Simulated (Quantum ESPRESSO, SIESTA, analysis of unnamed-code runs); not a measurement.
## C_As in AlAs (F-43m): levels and formation energies (SIESTA)

Question: at which Fermi levels does C_As in AlAs (F-43m) change its charge? Model: a cell of 54 host atoms with 1 As taken out and 1 C put in.

Calculated with SIESTA 5.4.2; SIESTA numerical-orbital DFT, PBEsol, DZP basis, PseudoDojo 0.4.1 potentials converted to PSML; charged supercells in a uniform background, point-charge correction with alignment at far sites.

## Step 1: The structure

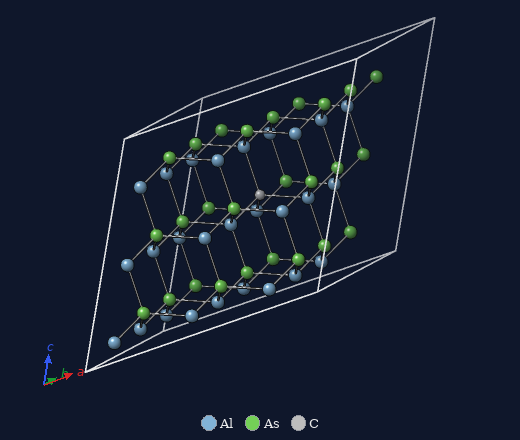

The starting structure, seen slightly off an axis (aluminium light blue, arsenic green, carbon light grey).

The cell holds 54 atoms: 27 Al, 26 As and 1 C. Cell: a = 12.091 Å, b = 12.091 Å, c = 12.091 Å, α = 59.9°, β = 59.9°, γ = 59.9°. It derives from AlAs (space group F-43m). Nearest the centre at fractional (0.417, 0.417, 0.417): C28 at 0.00 Å, Al29 at 2.47 Å, Al45 at 2.47 Å, Al33 at 2.47 Å, Al27 at 2.47 Å, As16 at 4.03 Å, As24 at 4.03 Å, As12 at 4.03 Å.

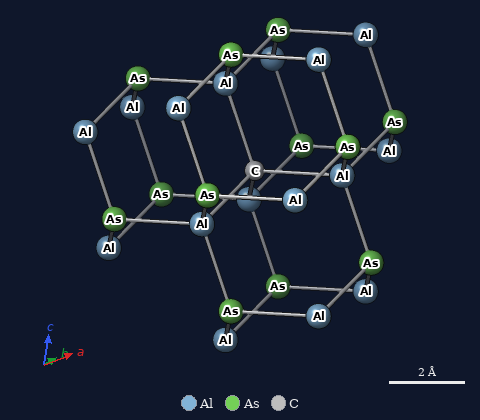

The atoms within 5 Å of the centre.

Coordinates:

```xyz
54
Lattice="0.0079 8.5500 8.5500 8.5500 0.0079 8.5500 8.5500 8.5500 0.0079" Properties=species:S:1:pos:R:3 pbc="T T T"
Al    0.0004    0.0004    0.0004
As    1.4252    1.4252    1.4252
Al    2.8504    2.8504    0.0030
As    4.2752    4.2752    1.4278
Al    5.7004    5.7004    0.0056
As    7.1252    7.1252    1.4305
Al    2.8504    0.0030    2.8504
As    4.2752    1.4278    4.2752
Al    5.7004    2.8530    2.8530
As    7.1252    4.2778    4.2778
Al    8.5503    5.7030    2.8556
As    9.9752    7.1278    4.2805
Al    5.7004    0.0056    5.7004
As    7.1252    1.4305    7.1252
Al    8.5503    2.8556    5.7030
As    9.9752    4.2805    7.1278
Al   11.4003    5.7056    5.7056
As   12.8252    7.1304    7.1304
Al    0.0030    2.8504    2.8504
As    1.4278    4.2752    4.2752
Al    2.8530    5.7004    2.8530
As    4.2778    7.1252    4.2778
Al    5.7030    8.5503    2.8556
As    7.1278    9.9752    4.2805
Al    2.8530    2.8530    5.7004
As    4.2778    4.2778    7.1252
Al    5.7030    5.7030    5.7030
C     7.1278    7.1278    7.1278
Al    8.5530    8.5530    5.7056
As    9.9778    9.9778    7.1304
Al    5.7030    2.8556    8.5503
As    7.1278    4.2805    9.9752
Al    8.5530    5.7056    8.5530
As    9.9778    7.1304    9.9778
Al   11.4029    8.5556    8.5556
As   12.8278    9.9804    9.9804
Al    0.0056    5.7004    5.7004
As    1.4305    7.1252    7.1252
Al    2.8556    8.5503    5.7030
As    4.2805    9.9752    7.1278
Al    5.7056   11.4003    5.7056
As    7.1304   12.8252    7.1304
Al    2.8556    5.7030    8.5503
As    4.2805    7.1278    9.9752
Al    5.7056    8.5530    8.5530
As    7.1304    9.9778    9.9778
Al    8.5556   11.4029    8.5556
As    9.9804   12.8278    9.9804
Al    5.7056    5.7056   11.4003
As    7.1304    7.1304   12.8252
Al    8.5556    8.5556   11.4029
As    9.9804    9.9804   12.8278
Al   11.4056   11.4056   11.4056
As   12.8304   12.8304   12.8304
```

Screening for the image-charge correction: ε∞ = 10.53, ε0 = 12.59, from a response run on this crystal (DFPT, PBEsol, Quantum ESPRESSO) at that run's own cell.

The cell's shortest repeat is 12.1 Å.

The primitive cell was relaxed at this level beforehand, to 46.23 Å³.

The defect-free supercell was relaxed beforehand, from displaced atoms: they ended at most 0.01 Å from the sites they started about, so the symmetric structure holds.

## Step 2: Band edges

Levels are counted from the valence top, which comes from the unit cell, dense mesh; the energy of the host comes from the defect-free supercell at the defects' own k-points, so that the host's part of the sampling error cancels.

The input, host.fdf:

```
SystemName                      AlAs
SystemLabel                     host
NumberOfSpecies                 2
NumberOfAtoms                   2
%block ChemicalSpeciesLabel
  1   13 Al
  2   33 As
%endblock ChemicalSpeciesLabel
LatticeConstant                 1.0 Ang
%block LatticeVectors
     0.002620000     2.849984000     2.849984000
     2.849984000     0.002620000     2.849984000
     2.849984000     2.849984000     0.002620000
%endblock LatticeVectors
AtomicCoordinatesFormat         Fractional
%block AtomicCoordinatesAndAtomicSpecies
     0.000068741     0.000068741     0.000068741  1
     0.249926875     0.249926875     0.249926875  2
%endblock AtomicCoordinatesAndAtomicSpecies
%block kgrid.MonkhorstPack
   10   0   0  0.00
    0  10   0  0.00
    0   0  10  0.00
%endblock kgrid.MonkhorstPack
XC.Functional                   GGA
XC.Authors                      PBEsol
PAO.BasisSize                   DZP
PAO.EnergyShift                 0.005 Ry
Mesh.Cutoff                     300 Ry
OccupationFunction              FD
ElectronicTemperature           0.01 eV
MaxSCFIterations                150
SCF.MustConverge                true
SCF.Mixer.Method                Pulay
SCF.Mixer.Weight                0.2
SCF.Mixer.History               10
SCF.DM.Tolerance                1.0e-4
SCF.H.Tolerance                 1.0e-3 eV
WriteForces                     true
Charge.Mulliken                 end
```

The run is started by

```
$ OMP_NUM_THREADS=1 siesta host.fdf > host.out
```

The log of the run:

```text
Version         : 5.4.2

                           ***********************
                           *  WELCOME TO SIESTA  *
                           ***********************

[...]
reinit: Reading from file host.fdf

reinit: -----------------------------------------------------------------------
reinit: System Name: AlAs
reinit: -----------------------------------------------------------------------
reinit: System Label: host
reinit: -----------------------------------------------------------------------

initatom: Reading input for the pseudopotentials and atomic orbitals ----------
Species number:   1 Atomic number:   13 Label: Al
Species number:   2 Atomic number:   33 Label: As

[... pseudopotential checks and orbital generation ...]

prinput: Basis input

PAO.BasisType split

%block ChemicalSpeciesLabel
    1   13 Al                      # Species index, atomic number, species label
    2   33 As                      # Species index, atomic number, species label
%endblock ChemicalSpeciesLabel

%block PAO.Basis                 # Define Basis set
# WARNING: This information might be incomplete!
[...]
(Free)E + p*V (eV/cell)    -2945.8793
Target enthalpy (eV/cell)    -2945.8670
[...]
siesta: Final energy (eV):
siesta:  Band Struct. =    -477.781106
siesta:       Kinetic =    2094.732736
siesta:       Hartree =    1025.460157
siesta:         Exch. =    -629.533925
siesta:         Corr. =     -39.760155
siesta:   Exch.-corr. =    -669.294080
siesta:  Ion-electron =   -4159.135716
siesta:       Ion-ion =   -1237.630123
siesta:         Total =   -2945.867026
siesta:         Fermi =      -4.866381
[...]
siesta: Stress tensor (static) (eV/Ang**3):
siesta:     0.000267   -0.000277   -0.000277
siesta:    -0.000277    0.000267   -0.000277
siesta:    -0.000277   -0.000277    0.000267
[...]
siesta: Cell volume =         46.233628 Ang**3
[...]
siesta: Pressure (static):
siesta:                Solid            Molecule  Units
siesta:          -0.00000290         -0.00000292  Ry/Bohr**3
siesta:          -0.00026654         -0.00026794  eV/Ang**3
siesta:          -0.42704384         -0.42928928  kBar
[...]
mulliken: Qtot =       18.000

Mulliken Atomic Populations:
Atom #   charge [q] valence [e]  Species
     1    -0.460704    3.460704  Al
     2     0.460704   14.539296  As
 Total    -0.000000

Job completed
```

Run time: 29 s. Hardware: 1 MPI rank of Intel Xeon Platinum 8259CL at 2.50GHz (Skylake/Cascade Lake), shared host; peak memory 0.21 GiB.

The gap at this level is 1.52 eV.

Test of the sampling: at one point at (¼, ¼, ¼) the host's energy lies 98 meV an atom above its value on the primitive cell's dense mesh, too far, so all defect runs take a 2×2×2 mesh.

(Part 1 of 3 ends here.)

[Logs are printed without paths, hosts, clocks, repeated set-up lines and the standing remarks that a program may print on its own settings, such as how far it seeks lower states.]

[Hosts, paths, dates, database ids (printed as entryN), source tags and the programs' standing remarks are cut or masked in the printed files.]

[For some hosts the program warned that the k-mesh of the response run may be too coarse for force constants and the static dielectric constant; such warnings are not shown here.]

[Charge tables in the logs are Mulliken or Hirshfeld populations, whose sizes and signs can differ; where basis functions stand at a vacancy, SIESTA counts their charge against the missing atom's valence.]

[In relaxation paths of CP2K, step 0 can be the structure after the first move, since the trajectory file begins there, and the last row can be the final structure solved once more.]

[This study's Quantum ESPRESSO runs used version 7.5.]
